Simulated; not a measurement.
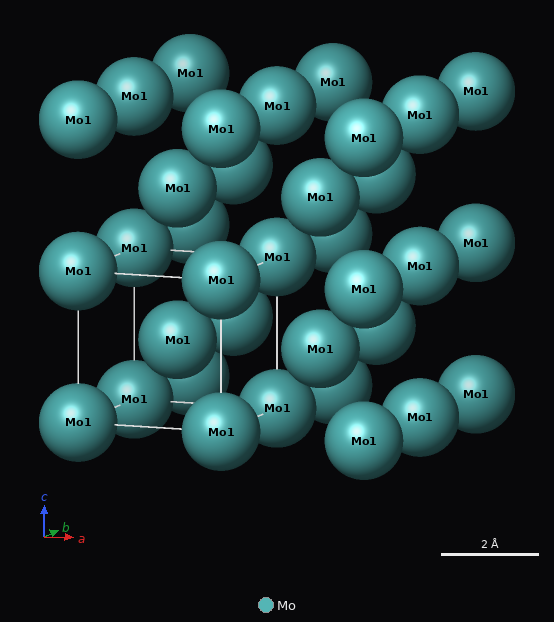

Fig. 1: The input geometry (spheres-only view of the cell 2 times as large as that of the calculation, set on its symmetry axes, repeated 2 × 2 × 2, seen slightly off an axis; atoms are numbered from 1 in the order of the input).

## Run report: Mo, geometry relaxation

- system: Mo (Im-3m, 1 atom in the cell)
- method: DFT, PBE, plane waves, PAW, no spin polarisation

The structure derives from a Materials Project entry. Figures and captions count atoms from 1; the log counts them from 0 in places.

**Input file**
```yaml
crystal:
  lattice:
    - [-1.58380897, 1.58380897, 1.58380897]
    - [1.58380897, -1.58380897, 1.58380897]
    - [1.58380897, 1.58380897, -1.58380897]
  atoms:
    - { symbol: Mo, position: [0.0, 0.0, 0.0] }
basis:
  ecutwfc: 420
kpoints:
  mp_grid: { grid: [18, 18, 18] }
hamiltonian:
  xc: pbe
scf:
  occupations: { method: gaussian, width: 0.15 }
  n_extra_bands: 16
output:
  forces: true
  eigenvalues: true
  stress: true
relax:
  adjacent_minimum: "off"
  f_tol: 0.005
  max_steps: 80
  cell: { stress_tol: 0.05 }
```

Run on 4 threads of Arm Neoverse N1, 98 GiB of memory available, shared host.

Command:
```bash
dft run input.yaml --threads 4 --pin off --max-ram 8192MiB --backend cpu --events-out ev --progress --plain --runs-dir out
```

**Log**
```
scf.n_extra_bands = 16 over 7 filled bands (N_el = 14.0): the run solves 23 bands
Engine: dft, aarch64-unknown-linux-gnu
Pseudopotentials: kind: paw
Pseudopotential: Mo, paw, valence charge 14, recommended cutoff 420 eV (normal), Mo.paw
Functional definition: PBE
  parameter kappa = 0.804
  parameter beta = 0.06672455060314922
  exchange = pbe_x(kappa = kappa, mu = beta*pi^2/3)
  correlation = pbe_c(beta = beta)
Crystal: 1 atoms, lattice volume = 15.892 Å³
Basis set: ecut = 420 eV, 321 PW (Γ), exchange–correlation on 40×40×40 points (8 copies of the dense FFT grid, shifted against one another)
Bands: 23, of which v1, the nominal top of the filled ones, is band 7 counted from 1 (6 counted from 0)
Symmetry: 48 space group operations
Space group: Im-3m (ITA 229), of the structure as read, at distance tolerance 2.5e-5 Å
k-points: 195 of 5832
Non-local potential: Mo, projectors of the file, l = 0: 3, l = 1: 2, l = 2: 2, l = 3: 1
PAW form: soft (Blöchl's): semilocal exchange-correlation on the pseudo side does not see the compensation charge
PAW one-centre angular grid: Mo, 590 points (default); XC on 64 Gauss nodes
Initial density: superposition of atomic densities (neutral atoms: chi_scale 0, normalization atom), corrected by the library's trained network
Initial wavefunctions: pseudopotential atomic-orbital guess
Functional: x = pbe(κ = 0.804, μ = 0.2195149727645171), c = pbe(β = 0.06672455060314922)
SCF iter   1: F=—  HF=-4956.022622 eV  |F-HF|=—  |Δ(HF+E_count)|=         —  Δρ=2.48e-3  dr2=4.62e-4  ethr=1.77e-3  ⟨swp⟩=5.1  Hψ=21621  notcnv=0  defer=997
preconditioner: auto → none  [metal: Δε(μ)=0.045 eV  Ē_g=26.113 eV  σ=0.150 eV  W_gap=0.17  n_scr=0 (ndim 8)  ℏωp=22.8 eV  f_vac=0.000  D(μ)=0.61/eV (n_scr^D=0)]
SCF iter   2: F=—  HF=-4956.022597 eV  |F-HF|=—  |Δ(HF+E_count)|=   2.54e-5  Δρ=1.28e-3  dr2=1.24e-4  ethr=3.30e-6  ⟨swp⟩=1.7  Hψ=6445  notcnv=0  defer=1002
SCF iter   3: F=—  HF=-4956.022610 eV  |F-HF|=—  |Δ(HF+E_count)|=   1.32e-5  Δρ=2.59e-4  dr2=9.77e-6  ethr=8.84e-7  ⟨swp⟩=1.7  Hψ=3291  notcnv=0  defer=1002
SCF iter   4: F=—  HF=-4956.022608 eV  |F-HF|=—  |Δ(HF+E_count)|=   2.42e-6  Δρ=6.85e-5  dr2=3.19e-7  ethr=6.98e-8  ⟨swp⟩=2.3  Hψ=3390  notcnv=0  defer=1002
SCF iter   5: F=—  HF=-4956.022608 eV  |F-HF|=—  |Δ(HF+E_count)|=   5.60e-9  Δρ=4.61e-5  dr2=2.85e-7  ethr=2.28e-9  ⟨swp⟩=2.0  Hψ=3969  notcnv=0  defer=1002
SCF iter   6: F=-4956.022608 eV  HF=-4956.022608 eV  |F-HF|=7.23e-9  |Δ(HF+E_count)|=   8.50e-8  Δρ=9.53e-6  dr2=1.27e-8  ethr=7.14e-10  ⟨swp⟩=7.9  Hψ=22477  notcnv=0
SCF 1 converged in 6 iterations: F = -4956.022608 eV  dr2 = 1.27e-8
  greatest PAW one-centre occupation: 0.998 electrons in one spin orbital (limit 2), on the Mo atom at site 0 (counted from 0), in its partial waves of l = 0
relax step   1: F+E_penalty+E_count = -4956.02260759 eV  Δ(F+E_penalty+E_count) = +0.000e0 eV  max|allowed force component| = 0.000e0 eV/Å  Δτ_max = 0.0000 Å  P = -1.687 GPa  Ω = 15.892 Å³  (6 SCF iters, dr2 threshold 1.00e-7 eV, accepted)
Crystal: 1 atoms, lattice volume = 15.574 Å³
Initial density: handed on by an earlier stage of this run
Initial wavefunctions: those handed on with the density
iter 1 solved again at ethr=5.71e-7 eV; its pass at ethr=3.10e-3 eV (dr2=7.99e-5 eV) is discarded
SCF iter   1: F=—  HF=-4956.020820 eV  |F-HF|=—  |Δ(HF+E_count)|=         —  Δρ=1.15e-3  dr2=7.50e-5  ethr=5.71e-7  ⟨swp⟩=2.1  Hψ=22742  notcnv=0
preconditioner: auto → none  [metal: Δε(μ)=0.011 eV  Ē_g=26.458 eV  σ=0.150 eV  W_gap=0.04  n_scr=0 (ndim 8)  ℏωp=23.0 eV  f_vac=0.000  D(μ)=0.58/eV (n_scr^D=0)]
SCF iter   2: F=—  HF=-4956.020851 eV  |F-HF|=—  |Δ(HF+E_count)|=   3.12e-5  Δρ=5.91e-4  dr2=1.76e-5  ethr=5.36e-7  ⟨swp⟩=1.0  Hψ=4485  notcnv=0
SCF iter   3: F=—  HF=-4956.020863 eV  |F-HF|=—  |Δ(HF+E_count)|=   1.26e-5  Δρ=7.15e-5  dr2=7.33e-7  ethr=1.25e-7  ⟨swp⟩=1.8  Hψ=5149  notcnv=0
SCF iter   4: F=-4956.020863 eV  HF=-4956.020863 eV  |F-HF|=1.30e-9  |Δ(HF+E_count)|=   2.86e-7  Δρ=1.44e-5  dr2=8.18e-9  ethr=7.14e-10  ⟨swp⟩=5.6  Hψ=19028  notcnv=0
SCF 2 converged in 4 iterations: F = -4956.020863 eV  dr2 = 8.18e-9
relax step   2: F+E_penalty+E_count = -4956.02086313 eV  Δ(F+E_penalty+E_count) = +1.744e-3 eV  max|allowed force component| = 0.000e0 eV/Å  Δτ_max = 0.0000 Å  P = +3.634 GPa  Ω = 15.574 Å³  energy of the carried Pulay correction = +9.288e-5 eV  (4 SCF iters, dr2 threshold 1.00e-7 eV, rejected (line search))
Crystal: 1 atoms, lattice volume = 15.790 Å³
iter 1 solved again at ethr=2.52e-7 eV; its pass at ethr=3.10e-3 eV (dr2=3.53e-5 eV) is discarded
SCF iter   1: F=—  HF=-4956.023169 eV  |F-HF|=—  |Δ(HF+E_count)|=         —  Δρ=7.84e-4  dr2=3.58e-5  ethr=2.52e-7  ⟨swp⟩=2.0  Hψ=22311  notcnv=0
preconditioner: auto → none  [metal: Δε(μ)=0.028 eV  Ē_g=26.223 eV  σ=0.150 eV  W_gap=0.11  n_scr=0 (ndim 8)  ℏωp=22.9 eV  f_vac=0.000  D(μ)=0.60/eV (n_scr^D=0)]
SCF iter   2: F=—  HF=-4956.023184 eV  |F-HF|=—  |Δ(HF+E_count)|=   1.49e-5  Δρ=4.01e-4  dr2=8.37e-6  ethr=2.52e-7  ⟨swp⟩=1.0  Hψ=4485  notcnv=0
SCF iter   3: F=—  HF=-4956.023190 eV  |F-HF|=—  |Δ(HF+E_count)|=   5.92e-6  Δρ=4.71e-5  dr2=3.21e-7  ethr=5.98e-8  ⟨swp⟩=1.8  Hψ=5158  notcnv=0
SCF iter   4: F=—  HF=-4956.023190 eV  |F-HF|=—  |Δ(HF+E_count)|=   1.93e-7  Δρ=1.01e-5  dr2=4.03e-9  ethr=2.29e-9  ⟨swp⟩=2.3  Hψ=5734  notcnv=0
SCF iter   5: F=—  HF=-4956.023190 eV  |F-HF|=—  |Δ(HF+E_count)|=   1.01e-9  Δρ=1.26e-6  dr2=1.31e-10  ethr=2.88e-11  ⟨swp⟩=2.1  Hψ=5824  notcnv=0
SCF iter   6: F=-4956.023190 eV  HF=-4956.023190 eV  |F-HF|=9.09e-13  |Δ(HF+E_count)|=  1.91e-11  Δρ=7.56e-8  dr2=3.24e-13  ethr=1.00e-12  ⟨swp⟩=5.5  Hψ=12488  notcnv=0
SCF 3 converged in 6 iterations: F = -4956.023190 eV  dr2 = 3.24e-13
relax step   3: F+E_penalty+E_count = -4956.02318964 eV  Δ(F+E_penalty+E_count) = -5.821e-4 eV  max|allowed force component| = 0.000e0 eV/Å  Δτ_max = 0.0000 Å  P = -0.038 GPa  Ω = 15.790 Å³  energy of the carried Pulay correction = +2.965e-5 eV  (6 SCF iters, accepted)
Initial wavefunctions: pseudopotential atomic-orbital guess (no wavefunctions were taken with the density)
iter 1 solved again at ethr=1.22e-7 eV; its pass at ethr=3.10e-3 eV (dr2=1.71e-5 eV) is discarded
SCF iter   1: F=—  HF=-4956.023162 eV  |F-HF|=—  |Δ(HF+E_count)|=         —  Δρ=1.44e-5  dr2=4.71e-9  ethr=1.22e-7  ⟨swp⟩=2.7  Hψ=32962  notcnv=0
eigensolver tolerance schedule: the retry pair's looser diagonalisation over-reported the residual by 3628.33 of it (diagonalisation noise at 0.17 of the residual, at the tolerance the schedule requests for it); recorded, not acted on — ethr = c·dr2/N_el stays at c = 1.0e-1
preconditioner: auto → none  [metal: Δε(μ)=0.029 eV  Ē_g=26.223 eV  σ=0.150 eV  W_gap=0.11  n_scr=0 (ndim 8)  ℏωp=22.9 eV  f_vac=0.000  D(μ)=0.60/eV (n_scr^D=0)]
SCF iter   2: F=—  HF=-4956.023161 eV  |F-HF|=—  |Δ(HF+E_count)|=   3.90e-7  Δρ=6.90e-6  dr2=9.59e-10  ethr=3.37e-11  ⟨swp⟩=2.0  Hψ=5511  notcnv=0
SCF iter   3: F=—  HF=-4956.023161 eV  |F-HF|=—  |Δ(HF+E_count)|=  6.98e-10  Δρ=8.66e-7  dr2=6.42e-11  ethr=6.85e-12  ⟨swp⟩=2.0  Hψ=5845  notcnv=0
SCF iter   4: F=-4956.023161 eV  HF=-4956.023161 eV  |F-HF|=9.09e-13  |Δ(HF+E_count)|=  1.82e-12  Δρ=2.49e-7  dr2=2.40e-12  ethr=1.00e-12  ⟨swp⟩=6.2  Hψ=14824  notcnv=0
SCF 4 converged in 4 iterations: F = -4956.023161 eV  dr2 = 2.40e-12
relax step   4: F+E_penalty+E_count = -4956.02316119 eV  Δ(F+E_penalty+E_count) = +2.845e-5 eV  max|allowed force component| = 0.000e0 eV/Å  Δτ_max = 0.0000 Å  P = -0.037 GPa  Ω = 15.790 Å³  stress off target by 3.66e-2 GPa  SCF on the basis re-selected at this cell (its energy is not comparable with the rows above)  (4 SCF iters)
```

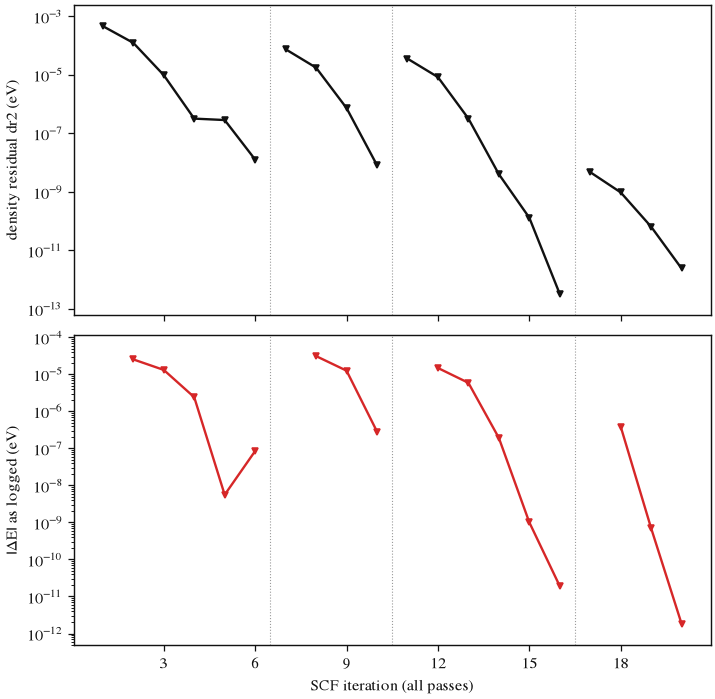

Fig. 2: Convergence of the self-consistent field: density residual dr2 and size of the energy change against the SCF iteration. The dotted lines part the SCF passes of the relaxation: geometry steps, rejected trials and re-solves on a re-selected basis. The passes take 6, 4, 6 and 4 iterations.

```
basis re-selected at this cell: Δ(F+E_penalty+E_count) = +2.845e-5 eV, ΔP = +0.001 GPa vs the last step (what re-selecting the basis moved, of the pressure what is left beyond the Pulay correction that the steps carried, after the strain that the cell walked since its last selection, with what the two solves' SCF thresholds leave and, on support functions, any second-order correction that the steps lacked; it is no measure of the basis error at this ecutwfc). This SCF's stress stands 3.66e-2 GPa from its target on what of the cell is left free (relax.cell.stress_tol is 5.00e-2 GPa) and its largest allowed force component is 0.00e0 eV/Å (relax.f_tol is 5.00e-3 eV/Å): within both
SCF converged after 4 iterations
Free energy (F): -4956.023161 eV
Harris-Foulkes:  -4956.023161 eV  (|F-HF|=9.09e-13)
Internal energy: -4956.016381 eV  (E = F + TS)
E sigma→0 (E₀):  -4956.019771 eV
Entropy (-TS):   -0.006780 eV (-6.780 meV/atom)
Fermi energy:    20.878965 eV
--- Per-component energies (eV) ---
  E_band       = -58.150138
  E_kinetic    = 440.608713
  E_local      = -791.029999  (includes V_loc(G=0)·N_el)
  E_nonlocal   = 142.543710
  E_hartree    = 261.279974
  E_xc         = -183.487642
  E_vxc        = -229.007124  (∫ρ·V_xc dr)
  E_paw        = -3201.174765  (= ΣΔE_a)
  E_vpaw       = -143.825421  (= ΣTr[D̂ρ^β])
  E_aug_tail   = 0.000042  (compensation charges beyond the density's cutoff)
  E_ewald      = -1624.756414
  E_smearing   = -0.006780  (= −TS)
  E_closure    = 0.000000  (closes the sum)
  Σ components = -4956.023161   (vs F -4956.023161, Δ=0.00e0)
--- Forces (eV/Å), atoms counted from 1 ---
  atom   1  Mo    -0.00000000     0.00000000     0.00000000
  max |Σ_I F_I| component: 6.57e-32 eV/Å
--- Stress (GPa, compression-positive) ---
       -0.036639      -0.000000      -0.000000
       -0.000000      -0.036639       0.000000
       -0.000000      -0.000000      -0.036639
  P = ⅓ Tr σ = -0.0366 GPa (-0.366 kbar)
--- Band table (eV; the first three rows and the last of 195) ---
  k-point 0: bands = ["-40.4220", "-13.7044", "-13.7044", "-13.7044", "13.6654", "19.5145", "19.5145", "19.5145", "22.5004", "22.5004", "35.5395", "35.5395", "35.5395", "46.9902", "46.9902", "50.0690", "50.0690", "50.0690", "56.2191", "56.2191", "56.2191", "60.8982", "64.3983"]
  k-point 1: bands = ["-40.4145", "-13.7482", "-13.7179", "-13.7047", "13.8009", "19.4383", "19.5026", "19.6411", "22.3871", "22.5025", "35.6400", "35.7639", "35.8024", "45.8004", "46.5813", "49.9439", "50.1154", "51.5178", "55.4447", "55.6361", "56.1844", "61.3672", "64.3767"]
  k-point 2: bands = ["-40.3929", "-13.8732", "-13.7567", "-13.7056", "14.1879", "19.2266", "19.4496", "20.0158", "22.1368", "22.5137", "35.8802", "36.4180", "36.4560", "44.1046", "45.6096", "49.3664", "50.2301", "54.0379", "54.0741", "54.2006", "56.0755", "62.8149", "64.3160"]
  k-point 194: bands = ["-39.9893", "-14.6401", "-14.6401", "-14.6401", "15.5019", "15.5019", "24.7781", "24.7781", "24.7781", "29.8326", "29.8326", "29.8326", "40.3135", "41.3451", "41.3451", "43.6027", "56.2298", "56.2298", "56.2298", "61.7818", "61.7818", "61.7818", "62.7938"]
--- Relaxed structure (3 steps of the walk, 2 accepted, 1 SCFs on fresh bases) ---
  F+E_penalty+E_count = -4956.02316119 eV   max|allowed force component| = 0.000e0 eV/Å   (the final SCF, on the basis selected at the relaxed cell)
  cell:  # Å, volume = 15.7895 Å³
    - [-1.580409150241722, 1.580409150241722, 1.580409150241722]
    - [1.580409150241722, -1.580409150241722, 1.580409150241722]
    - [1.580409150241722, 1.580409150241722, -1.580409150241722]
  atoms:
    - { symbol: Mo, position: [0.0, 0.0, 0.0] }
```

**Trajectory as extended XYZ (Å, eV, eV/Å), 4 frames, from step=1 to step=4**
```
1
Lattice="-1.5838 1.5838 1.5838 1.5838 -1.5838 1.5838 1.5838 1.5838 -1.5838" Properties=species:S:1:pos:R:3:forces:R:3 step=1 energy=-4956.02261 pressure_GPa=-1.69
Mo    0.0000    0.0000    0.0000    0.0000   0.0000   0.0000
1
Lattice="-1.5732 1.5732 1.5732 1.5732 -1.5732 1.5732 1.5732 1.5732 -1.5732" Properties=species:S:1:pos:R:3:forces:R:3 step=2 energy=-4956.02086 pressure_GPa=3.63 accepted=F
Mo    0.0000    0.0000    0.0000    0.0000   0.0000   0.0000
1
Lattice="-1.5804 1.5804 1.5804 1.5804 -1.5804 1.5804 1.5804 1.5804 -1.5804" Properties=species:S:1:pos:R:3:forces:R:3 step=3 energy=-4956.02319 pressure_GPa=-0.04
Mo    0.0000    0.0000    0.0000    0.0000   0.0000   0.0000
1
Lattice="-1.5804 1.5804 1.5804 1.5804 -1.5804 1.5804 1.5804 1.5804 -1.5804" Properties=species:S:1:pos:R:3:forces:R:3 step=4 energy=-4956.02316 pressure_GPa=-0.04
Mo    0.0000    0.0000    0.0000    0.0000   0.0000   0.0000
```

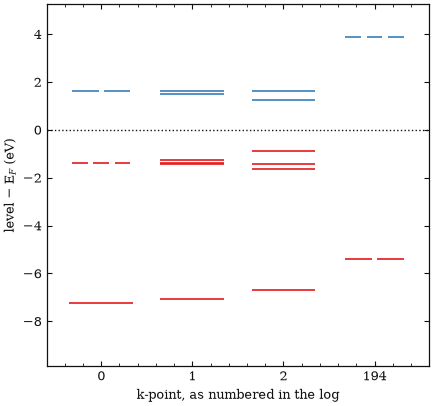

Fig. 3: Kohn–Sham levels near the Fermi level (dotted) at the few k-points that the log prints; levels within 0.02 eV of each other stand side by side. The system is metallic on the full mesh.

**Summary**

| quantity | value |
| --- | --- |
| outcome | converged |
| space group (tolerance 0.01 Å) | Im-3m (229) |
| electrons treated | 14 |
| free energy | −4956.0232 eV |
| Fermi energy | 20.879 eV |
| gap on the k-point mesh | none (metallic) |
| pressure | −0.04 GPa |
| final volume | 15.79 Å³ |
| largest force (length of the vector) at the end | under 0.001 eV/Å |
| final cell | a = 2.737 Å, b = 2.737 Å, c = 2.737 Å, α = 109.47°, β = 109.47°, γ = 109.47° |
| wall time | 5.7 s (CPU time 20 s) |
| peak memory | 0.34 GiB |

**Notes**

Settings chosen away from the usual ones: scf.n_extra_bands set to 16; scf.occupations.width set to 0.15 (from 0.1).
